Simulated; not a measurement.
# YIn3: LAPW beside PAW

Does the method matter for YIn3? The same cell, functional and mesh are run with all-electron LAPW, PAW on the default files and datasets made for this crystal.

Method: DFT PBE, scalar-relativistic.

### Step 1. The structure to begin with

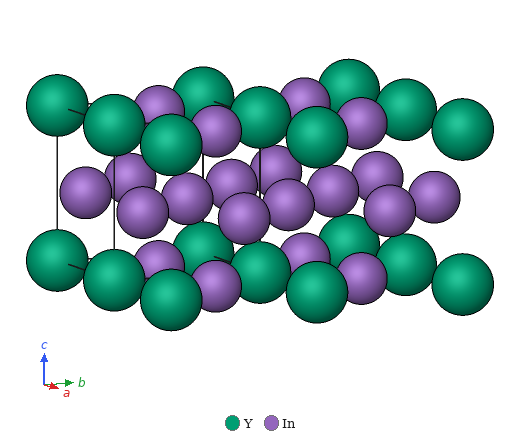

Start, viewed slightly off an axis; yttrium teal, indium purple. 2×2×1 cells are drawn. Atoms on the faces are drawn again on the opposite ones.

As a file:

```cif
data_structure
_symmetry_space_group_name_H-M 'Pm-3m'
_symmetry_Int_Tables_number 221
_cell_length_a 4.6000
_cell_length_b 4.6000
_cell_length_c 4.6000
_cell_angle_alpha 90.000
_cell_angle_beta 90.000
_cell_angle_gamma 90.000
_cell_volume 97.34
loop_
_atom_site_label
_atom_site_type_symbol
_atom_site_symmetry_multiplicity
_atom_site_Wyckoff_symbol
_atom_site_fract_x
_atom_site_fract_y
_atom_site_fract_z
_atom_site_occupancy
Y1 Y 1 a 0.00000 0.00000 0.00000 1
In1 In 3 c 0.00000 0.50000 0.50000 1
```

The file gives the conventional cell by its symmetry; the runs use the cell typed in the input.

The structure is an experimental refinement, used without relaxation.

Atoms are numbered in the order of the input: Y1, In2, In3, In4.

### Step 2. All-electron LAPW

input.yaml reads:

```yaml
crystal:
  lattice:
    - [4.6, 0.0, 0.0]
    - [0.0, 4.6, 0.0]
    - [0.0, 0.0, 4.6]
  atoms:
    - { symbol: "Y", position: [0.0, 0.0, 0.0] }
    - { symbol: In, position: [0.0, 0.5, 0.5] }
    - { symbol: In, position: [0.5, 0.0, 0.5] }
    - { symbol: In, position: [0.5, 0.5, 0.0] }
kpoints:
  mp_grid: { grid: [9, 9, 9] }
  band_path:
    path:
      - [0.0, 0.0, 0.0]
      - [0.0, 0.5, 0.0]
      - [0.5, 0.5, 0.0]
      - [0.0, 0.0, 0.0]
      - [0.5, 0.5, 0.5]
      - [0.0, 0.5, 0.0]
      - [0.5, 0.5, 0.5]
      - [0.5, 0.5, 0.0]
    npoints: 8
scf:
  occupations: { method: fermi_dirac, width: 0.03 }
hamiltonian:
  xc: pbe
  pseudopotentials: { kind: all_electron, lapw: { basis_error: 0.0005 } }
output:
  forces: true
  stress: true
  eigenvalues: true
  populations: true
  dos: { projected: true, de: 0.2, e_range: [-14, 8] }
```

The log of the run:

```text
Y: projections on atomic orbitals take those of the free atom 1s2 2s2 2p6 3s2 3p6 3d10 4s2 4p6 4d1 5s2, of charge +0.00 (hamiltonian.pseudopotentials.projection_atoms)
In: projections on atomic orbitals take those of the free atom 1s2 2s2 2p6 3s2 3p6 3d10 4s2 4p6 4d10 5s2 5p1, of charge +0.00 (hamiltonian.pseudopotentials.projection_atoms)
LAPW: plane waves up to 7.120 Å⁻¹, error target 5.0e-4 eV per atom; small_component_spin mean_spin; Y in spheres of 1.626 Å, 27 of its electrons in bands, Dirac shells []; In in spheres of 1.626 Å, 21 of its electrons in bands, Dirac shells []
Engine: dft
Pseudopotentials: kind: all_electron
Pseudopotential: Y, LAPW, valence charge 27, Koelling and Harmon's equation, gaussian nucleus
Pseudopotential: In, LAPW, valence charge 21, Koelling and Harmon's equation, gaussian nucleus
Functional definition: PBE
  parameter kappa = 0.804
  parameter beta = 0.06672455060314922
  exchange = pbe_x(kappa = kappa, mu = beta*pi^2/3)
  correlation = pbe_c(beta = beta)
Crystal: 4 atoms, lattice volume = 97.336 Å³
Basis set: ecut = 193.15170335526557 eV, 619 PW (Γ), exchange–correlation at level 2
Bands: 54, of which v1, the nominal top of the filled ones, is band 45 counted from 1 (44 counted from 0)
Symmetry: 48 space group operations
Space group: Pm-3m (ITA 221), of the structure as read, at distance tolerance 4.6e-5 Å
k-points: 35 of 729
Non-local potential: Y, projectors of the file, none
Non-local potential: In, projectors of the file, none
Initial density: superposition of atomic densities (chi_scale 0.1, normalization cell, long waves kept (reshape's long-wave potential 0.00 eV rms))
Initial wavefunctions: plane waves of lowest kinetic energy (no species holds an atomic orbital)
Functional: x = pbe(κ = 0.804, μ = 0.2195149727645171), c = pbe(β = 0.06672455060314922)
iter 1 solved again at ethr=3.50e-4 eV; its pass at ethr=1.00e-1 eV (dr2=3.15e-1 eV) is discarded
SCF iter   1: F=—  HF=-572259.253011 eV  |F-HF|=—  |Δ(HF+E_count)|=         —  Δρ=1.13e-2  dr2=3.15e-1  ethr=3.50e-4  ⟨swp⟩=2.7  Hψ=11751  notcnv=0
preconditioner: auto → Kerker (q_TF=auto, 2.693 Å⁻¹)  [metal: Δε(μ)=0.051 eV  Ē_g=15.720 eV  σ=0.030 eV  W_gap=0.40  n_scr=26 (ndim 8)  ℏωp=26.1 eV  f_vac=0.000  D(μ)=1.82/eV (n_scr^D=6)]
SCF iter   2: F=—  HF=-572258.994813 eV  |F-HF|=—  |Δ(HF+E_count)|=   2.58e-1  Δρ=6.85e-3  dr2=9.76e-2  ethr=3.50e-4  ⟨swp⟩=2.1  Hψ=6103  notcnv=0
preconditioner: auto → Resta (q_TF=auto, 2.693 Å⁻¹)  ε∞=3.6  [insulator: Δε(μ)=0.090 eV  Ē_g=16.228 eV  σ=0.030 eV  W_gap=0.52  n_scr=26 (ndim 8)  ℏωp=26.1 eV  f_vac=0.000  D(μ)=0.94/eV (n_scr^D=0)  ε∞_Penn≈3.6]
SCF iter   3: F=—  HF=-572258.959634 eV  |F-HF|=—  |Δ(HF+E_count)|=   3.52e-2  Δρ=4.18e-3  dr2=3.50e-2  ethr=1.08e-4  ⟨swp⟩=2.0  Hψ=5948  notcnv=0
iter 4 solved again at ethr=3.45e-6 eV; its pass at ethr=3.89e-5 eV (dr2=3.11e-3 eV) is discarded
SCF iter   4: F=—  HF=-572258.951669 eV  |F-HF|=—  |Δ(HF+E_count)|=         —  Δρ=1.29e-3  dr2=3.11e-3  ethr=3.45e-6  ⟨swp⟩=2.0  Hψ=9865  notcnv=0
the basis was enlarged: its passes take 253.2 KiB over the memory plan, 1 of 1 planned eigensolver slots
SCF iter   5: F=—  HF=-572258.951263 eV  |F-HF|=—  |Δ(HF+E_count)|=   4.06e-4  Δρ=2.71e-4  dr2=1.33e-4  ethr=3.45e-6  ⟨swp⟩=2.0  Hψ=5782  notcnv=0
SCF iter   6: F=—  HF=-572258.951274 eV  |F-HF|=—  |Δ(HF+E_count)|=   1.07e-5  Δρ=5.33e-5  dr2=5.04e-6  ethr=1.48e-7  ⟨swp⟩=2.0  Hψ=5783  notcnv=0
SCF iter   7: F=—  HF=-572258.951264 eV  |F-HF|=—  |Δ(HF+E_count)|=   9.37e-6  Δρ=2.28e-5  dr2=4.41e-7  ethr=5.60e-9  ⟨swp⟩=2.3  Hψ=5792  notcnv=0
SCF iter   8: F=—  HF=-572258.951264 eV  |F-HF|=—  |Δ(HF+E_count)|=   3.84e-7  Δρ=8.35e-6  dr2=1.57e-7  ethr=4.90e-10  ⟨swp⟩=3.0  Hψ=5873  notcnv=0
SCF iter   9: F=-572258.951264 eV  HF=-572258.951264 eV  |F-HF|=2.05e-8  |Δ(HF+E_count)|=   7.57e-9  Δρ=3.73e-6  dr2=3.24e-8  ethr=1.74e-10  ⟨swp⟩=2.1  Hψ=5784  notcnv=0
SCF 1 converged in 9 iterations: F = -572258.951264 eV  dr2 = 3.24e-8
NSCF: frozen V_eff on 57 k-points
SCF converged after 9 iterations
Free energy (F): -572258.951264 eV
Harris-Foulkes:  -572258.951264 eV  (|F-HF|=2.05e-8)
Internal energy: -572258.948679 eV  (E = F + TS)
E sigma→0 (E₀):  -572258.949971 eV
Entropy (-TS):   -0.002585 eV (-0.646 meV/atom)
Fermi energy:    14.989513 eV
--- Per-component energies (eV) ---
  E_band       = -4520.976105
  E_kinetic    = 598965.067221
  E_xc         = -16047.029691
  E_electrostatic = -1155176.986209  (all electrons and nuclei)
  E_smearing   = -0.002585  (= −TS)
  E_closure    = 0.000000  (closes the sum)
  E_atoms      = -572245.010384  (free atoms, spherical and without spin; not in F)
  Σ components = -572258.951264   (vs F -572258.951264, Δ=0.00e0)
  Basis errors (estimates in eV, not in F): energy 9.2e-5 per atom: plane waves 6.8e-5 (4.8e-5 summed), levels above the bands 1.2e-83, relativity 1.6e-8, radial functions 2.4e-5, core shells 2.5e-8; eigenvalues (radial functions only) 8.4e-7; not estimated: angular momenta, meshes, grids; target (lapw.basis_error) 5.0e-4; muffin-tin radii Y 1.626 Å, In 1.626 Å
--- Forces (eV/Å), atoms counted from 1 ---
  atom   1  Y      0.00000000     0.00000000    -0.00000000
  atom   2  In     0.00000000     0.00000000     0.00000000
  atom   3  In    -0.00000000     0.00000000     0.00000000
  atom   4  In    -0.00000000    -0.00000000     0.00000000
  max |Σ_I F_I| component: 5.51e-31 eV/Å
--- Stress (GPa, compression-positive) ---
        2.005763       0.000000       0.000000
        0.000000       2.005763       0.000000
        0.000000       0.000000       2.005763
  P = ⅓ Tr σ = 2.0058 GPa (20.058 kbar)
--- Band table (eV; the first three rows and the last of 35) ---
  k-point 0: bands = ["-266.2365", "-266.2365", "-266.2365", "-130.8442", "-130.8442", "-130.8398", "-130.8398", "-130.8398", "-100.4556", "-100.4549", "-100.4549", "-58.9580", "-58.9580", "-58.9580", "-58.9212", "-58.9212", "-58.9212", "-58.9208", "-58.9208", "-58.9208", "-27.7702", "-7.8077", "-7.8077", "-7.8077", "0.1504", "0.1542", "0.1542", "0.1542", "0.3439", "0.3439", "0.4951", "0.4951", "0.4951", "0.5910", "0.5910", "0.7458", "0.7733", "0.7733", "0.7733", "5.6392", "12.1297", "12.1297", "13.3878", "13.3878", "13.3878", "17.0225", "17.0225", "17.0225", "17.7314", "18.5948", "18.5948", "18.9221", "18.9221", "18.9221"]
  k-point 1: bands = ["-266.2365", "-266.2365", "-266.2365", "-130.8442", "-130.8442", "-130.8398", "-130.8398", "-130.8398", "-100.4556", "-100.4550", "-100.4549", "-58.9579", "-58.9579", "-58.9579", "-58.9212", "-58.9212", "-58.9212", "-58.9208", "-58.9208", "-58.9208", "-27.7701", "-7.8123", "-7.8080", "-7.8080", "0.1580", "0.1635", "0.1705", "0.1705", "0.3480", "0.3557", "0.4914", "0.4974", "0.4974", "0.5816", "0.5913", "0.7368", "0.7533", "0.7533", "0.7733", "5.7393", "11.4124", "12.2065", "13.4125", "13.4125", "13.9541", "16.8141", "16.8141", "17.0281", "17.4013", "18.0264", "18.7543", "19.2945", "19.2945", "20.1376"]
  k-point 2: bands = ["-266.2365", "-266.2365", "-266.2365", "-130.8442", "-130.8442", "-130.8398", "-130.8398", "-130.8398", "-100.4556", "-100.4550", "-100.4549", "-58.9579", "-58.9579", "-58.9578", "-58.9213", "-58.9212", "-58.9212", "-58.9209", "-58.9209", "-58.9208", "-27.7698", "-7.8242", "-7.8088", "-7.8088", "0.1679", "0.2002", "0.2179", "0.2179", "0.3588", "0.3886", "0.4815", "0.5025", "0.5025", "0.5541", "0.5919", "0.6974", "0.6974", "0.7111", "0.7733", "6.0362", "10.2799", "12.4385", "13.4660", "13.4660", "14.7489", "16.1683", "16.5168", "16.5168", "17.0424", "18.3675", "19.5390", "19.7993", "19.7993", "20.3339"]
  k-point 34: bands = ["-266.2365", "-266.2365", "-266.2365", "-130.8442", "-130.8442", "-130.8398", "-130.8398", "-130.8398", "-100.4552", "-100.4552", "-100.4552", "-58.9634", "-58.9547", "-58.9547", "-58.9241", "-58.9241", "-58.9241", "-58.9183", "-58.9183", "-58.9182", "-27.7679", "-7.8320", "-7.8311", "-7.8311", "0.2732", "0.2814", "0.2866", "0.2866", "0.3540", "0.3540", "0.3654", "0.5147", "0.5269", "0.5269", "0.5491", "0.5491", "0.7279", "0.7279", "0.7410", "9.5738", "10.0364", "10.0364", "11.6193", "12.6169", "12.6517", "12.6517", "17.1379", "17.9387", "17.9387", "19.1790", "19.1790", "19.2914", "23.2927", "23.3154"]
--- Löwdin populations: 4 sites ---
  site symbol       q [e]
     0      Y     38.6432
     1     In     49.1059
     2     In     49.1059
     3     In     49.1059
  spilling = 0.000210 (of n_electrons = 186.000000)
```

It took 54 s on 1 thread, shared host.

This run gives: pressure 2.01 GPa; no gap.

At the corners of the path (eV, zero at the Fermi level):

```tsv
point	band 42	band 43	band 44	band 45	band 46	band 47	band 48
Γ	-2.86	-1.60	-1.60	-1.60	2.03	2.03	2.03
X	-1.47	-1.47	-1.42	-1.04	1.42	1.42	1.70
M	-5.51	-3.76	-0.39	-0.39	1.23	1.88	2.34
Γ	-2.86	-1.60	-1.60	-1.60	2.03	2.03	2.03
R	-4.97	-3.74	-2.41	-2.41	-2.41	1.92	2.96
X	-1.47	-1.47	-1.42	-1.04	1.42	1.42	1.70
R	-4.97	-3.74	-2.41	-2.41	-2.41	1.92	2.96
M	-5.51	-3.76	-0.39	-0.39	1.23	1.88	2.34
```

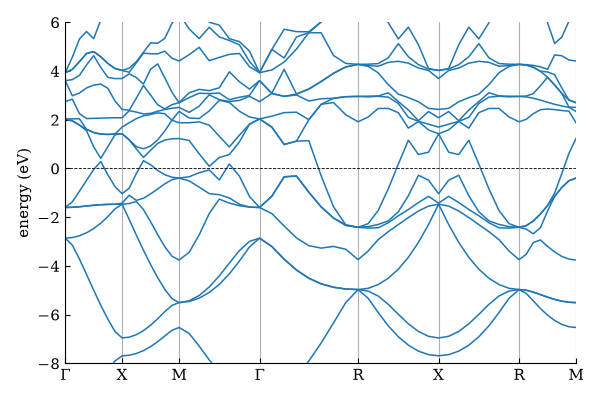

Bands along the path, counted from its Fermi level.

States per cell, counted by energy window (eV from the Fermi level, on a grid of 0.20 eV):

```tsv
from	to	total	In 5p	Y 4d	In 5s
-10	-9	0.03	0.00	0.00	0.02
-9	-8	0.48	0.14	0.01	0.25
-8	-7	0.92	0.35	0.04	0.46
-7	-6	0.78	0.31	0.08	0.34
-6	-5	1.43	0.51	0.13	0.71
-5	-4	1.36	0.41	0.22	0.68
-4	-3	0.89	0.33	0.17	0.37
-3	-2	1.47	0.94	0.23	0.21
-2	-1	2.70	1.74	0.75	0.14
-1	0	1.82	0.89	0.69	0.19
0	1	1.85	0.85	0.56	0.36
1	2	1.96	0.75	0.86	0.23
2	3	3.88	0.90	2.24	0.40
3	4	3.32	0.87	1.49	0.57
4	5	3.19	1.35	0.88	0.40
```

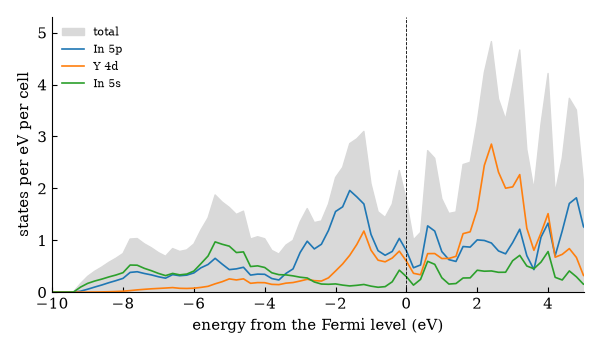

Density of states, total and projected.

### Step 3. PAW on the default files

input.yaml: that of step 2 with these lines changed.

```diff
@@ -27,3 +27,3 @@
   xc: pbe
-  pseudopotentials: { kind: all_electron, lapw: { basis_error: 0.0005 } }
+  pseudopotentials: { kind: paw }
 output:
@@ -32,3 +32,5 @@
   eigenvalues: true
+  efg: { contact_densities: true }
   populations: true
+  bader: true
   dos: { projected: true, de: 0.2, e_range: [-14, 8] }
```

The log of the run:

```text
Y, In: output.efg is read without spin–orbit coupling, which moves field gradients at and beside such atoms by some per cent and up to a factor of two; PAW files take it under magnetization.noncollinear and magnetization.spin_orbit
[... 1 set-up line as earlier in the session ...]
Pseudopotentials: kind: paw
Pseudopotential: Y, paw, valence charge 11, recommended cutoff 420 eV (normal)
Pseudopotential: In, paw, valence charge 13, recommended cutoff 420 eV (normal)
[... 5 set-up lines as earlier in the session ...]
Crystal: 4 atoms, lattice volume = 97.336 Å³
Basis set: ecut = 420 eV, 1935 PW (Γ), exchange–correlation on 64×64×64 points (8 copies of the dense FFT grid, shifted against one another)
Bands: 30, of which v1, the nominal top of the filled ones, is band 25 counted from 1 (24 counted from 0)
[... 2 set-up lines as earlier in the session ...]
k-points: 35 of 729
Non-local potential: Y, projectors of the file, l = 0: 3, l = 1: 2, l = 2: 2, l = 3: 1
Non-local potential: In, projectors of the file, l = 0: 2, l = 1: 2, l = 2: 2, l = 3: 2
PAW form: soft (Blöchl's): semilocal exchange-correlation on the pseudo side does not see the compensation charge
PAW one-centre angular grid: Y, 590 points (default); XC on 64 Gauss nodes
PAW one-centre angular grid: In, 590 points (default); XC on 64 Gauss nodes
Initial density: superposition of atomic densities (neutral atoms: chi_scale 0, normalization atom), corrected by the library's trained network
Initial wavefunctions: pseudopotential atomic-orbital guess
[... 1 set-up line as earlier in the session ...]
SCF iter   1: F=—  HF=-20643.927167 eV  |F-HF|=—  |Δ(HF+E_count)|=         —  Δρ=2.46e-3  dr2=2.20e-2  ethr=1.77e-3  ⟨swp⟩=6.3  Hψ=4267  notcnv=0
preconditioner: auto → Resta (q_TF=auto, 2.442 Å⁻¹)  ε∞=4.1  [insulator: Δε(μ)=0.100 eV  Ē_g=14.880 eV  σ=0.030 eV  W_gap=0.59  n_scr=26 (ndim 8)  ℏωp=26.1 eV  f_vac=0.000  D(μ)=0.92/eV (n_scr^D=0)  ε∞_Penn≈4.1]
SCF iter   2: F=—  HF=-20643.922745 eV  |F-HF|=—  |Δ(HF+E_count)|=   4.42e-3  Δρ=1.31e-3  dr2=4.89e-3  ethr=4.40e-5  ⟨swp⟩=2.0  Hψ=1477  notcnv=0  defer=13
SCF iter   3: F=—  HF=-20643.921348 eV  |F-HF|=—  |Δ(HF+E_count)|=   1.40e-3  Δρ=3.33e-4  dr2=2.08e-4  ethr=9.79e-6  ⟨swp⟩=2.0  Hψ=1250  notcnv=0  defer=13
SCF iter   4: F=—  HF=-20643.921310 eV  |F-HF|=—  |Δ(HF+E_count)|=   3.84e-5  Δρ=7.97e-5  dr2=6.92e-6  ethr=4.15e-7  ⟨swp⟩=2.0  Hψ=1246  notcnv=0  defer=13
SCF iter   5: F=—  HF=-20643.921293 eV  |F-HF|=—  |Δ(HF+E_count)|=   1.66e-5  Δρ=2.29e-5  dr2=4.40e-7  ethr=1.38e-8  ⟨swp⟩=2.0  Hψ=1766  notcnv=0  defer=13
SCF iter   6: F=-20643.921293 eV  HF=-20643.921293 eV  |F-HF|=4.20e-9  |Δ(HF+E_count)|=   3.43e-8  Δρ=4.21e-6  dr2=1.17e-8  ethr=2.00e-10  ⟨swp⟩=6.4  Hψ=4384  notcnv=0
SCF 1 converged in 6 iterations: F = -20643.921293 eV  dr2 = 1.17e-8
NSCF: frozen V_eff on 57 k-points
SCF converged after 6 iterations
Free energy (F): -20643.921293 eV
Harris-Foulkes:  -20643.921293 eV  (|F-HF|=4.20e-9)
Internal energy: -20643.918708 eV  (E = F + TS)
E sigma→0 (E₀):  -20643.920000 eV
Entropy (-TS):   -0.002585 eV (-0.646 meV/atom)
Fermi energy:    11.844942 eV
--- Per-component energies (eV) ---
  E_band       = -108.872657
  E_kinetic    = 1035.823102
  E_local      = -3612.638890  (includes V_loc(G=0)·N_el)
  E_nonlocal   = 1148.023990
  E_hartree    = 1389.151414
  E_xc         = -822.886787
  E_vxc        = -501.731259  (∫ρ·V_xc dr)
  E_paw        = -15285.723499  (= ΣΔE_a)
  E_vpaw       = -956.651032  (= ΣTr[D̂ρ^β])
  E_aug_tail   = 0.000082  (compensation charges beyond the density's cutoff)
  E_ewald      = -4495.668119
  E_smearing   = -0.002585  (= −TS)
  E_closure    = 0.000000  (closes the sum)
  Σ components = -20643.921293   (vs F -20643.921293, Δ=0.00e0)
--- Forces (eV/Å), atoms counted from 1 ---
  atom   1  Y     -0.00000000     0.00000000     0.00000000
  atom   2  In     0.00000000    -0.00000000     0.00000000
  atom   3  In     0.00000000    -0.00000000    -0.00000000
  atom   4  In     0.00000000     0.00000000    -0.00000000
  max |Σ_I F_I| component: 8.01e-29 eV/Å
--- Stress (GPa, compression-positive) ---
        2.002216       0.000000       0.000000
       -0.000000       2.002216       0.000000
        0.000000      -0.000000       2.002216
  P = ⅓ Tr σ = 2.0022 GPa (20.022 kbar)
--- PAW observables at the nuclei: V_zz in 10²¹ V/m², potentials from the cell's mean, atoms counted from 1 ---
  atom   1  Y  V_zz =    -0.000000   η = 0.0000   by run symmetry: forbidden
            electrostatic potential = -5718.303577 V   contact ρ = 443886.637857 e/Å³
  atom   2  In V_zz =   +11.529554   η = 0.0000   by run symmetry: allowed
            electrostatic potential = -7941.850933 V   contact ρ = 1133045.492808 e/Å³
  atom   3  In V_zz =   +11.529554   η = 0.0000   by run symmetry: allowed
            electrostatic potential = -7941.850933 V   contact ρ = 1133045.492808 e/Å³
  atom   4  In V_zz =   +11.529554   η = 0.0000   by run symmetry: allowed
            electrostatic potential = -7941.850933 V   contact ρ = 1133045.492808 e/Å³
--- Band table (eV; the first three rows and the last of 35) ---
  k-point 0: bands = ["-30.9147", "-10.9526", "-10.9526", "-10.9526", "-2.9980", "-2.9924", "-2.9924", "-2.9924", "-2.7992", "-2.7992", "-2.6483", "-2.6483", "-2.6483", "-2.5571", "-2.5571", "-2.3968", "-2.3735", "-2.3735", "-2.3735", "2.4946", "8.9854", "8.9854", "10.2427", "10.2427", "10.2427", "13.8777", "13.8777", "13.8777", "14.5861", "15.4498"]
  k-point 1: bands = ["-30.9146", "-10.9573", "-10.9529", "-10.9529", "-2.9886", "-2.9848", "-2.9760", "-2.9760", "-2.7950", "-2.7874", "-2.6520", "-2.6460", "-2.6460", "-2.5665", "-2.5568", "-2.4058", "-2.3935", "-2.3935", "-2.3735", "2.5946", "8.2679", "9.0622", "10.2674", "10.2674", "10.8092", "13.6694", "13.6694", "13.8833", "14.2568", "14.8812"]
  k-point 2: bands = ["-30.9143", "-10.9691", "-10.9537", "-10.9537", "-2.9787", "-2.9482", "-2.9286", "-2.9286", "-2.7843", "-2.7544", "-2.6618", "-2.6409", "-2.6409", "-2.5940", "-2.5562", "-2.4494", "-2.4494", "-2.4315", "-2.3735", "2.8916", "7.1352", "9.2942", "10.3210", "10.3210", "11.6041", "13.0239", "13.3721", "13.3721", "13.8976", "15.2225"]
  k-point 34: bands = ["-30.9124", "-10.9770", "-10.9761", "-10.9761", "-2.8736", "-2.8620", "-2.8606", "-2.8606", "-2.7907", "-2.7907", "-2.7793", "-2.6332", "-2.6210", "-2.6210", "-2.5939", "-2.5939", "-2.4170", "-2.4170", "-2.4039", "6.4290", "6.8919", "6.8919", "8.4733", "9.4723", "9.5071", "9.5071", "13.9938", "14.7937", "14.7937", "16.0337"]
--- Löwdin populations: 4 sites ---
  site symbol       q [e]
     0      Y     10.7030
     1     In     13.0791
     2     In     13.0791
     3     In     13.0791
  spilling = 0.001195 (of n_electrons = 50.000000)
--- Bader charges: 4 sites ---
  site symbol  charge [e]  shift [e]
     0      Y      1.3351     0.0000
     1     In     -0.4450     0.0000
     2     In     -0.4450     0.0000
     3     In     -0.4450     0.0000
  estimated error of the sums over rays = 2.1e-4 e
```

Wall time 20 s (1 thread, shared host).

Result: pressure 2.00 GPa; no gap; Vzz Y1 0 (by symmetry or below 0.004), In2 11.53 (η = 0.00) (10²¹ V/m²).

```tsv
atom	Bader charge (e)	basin volume (Å³)
Y1	+1.34	17.82
In2	-0.45	26.51
```

(Continued in part 2 of 2.)
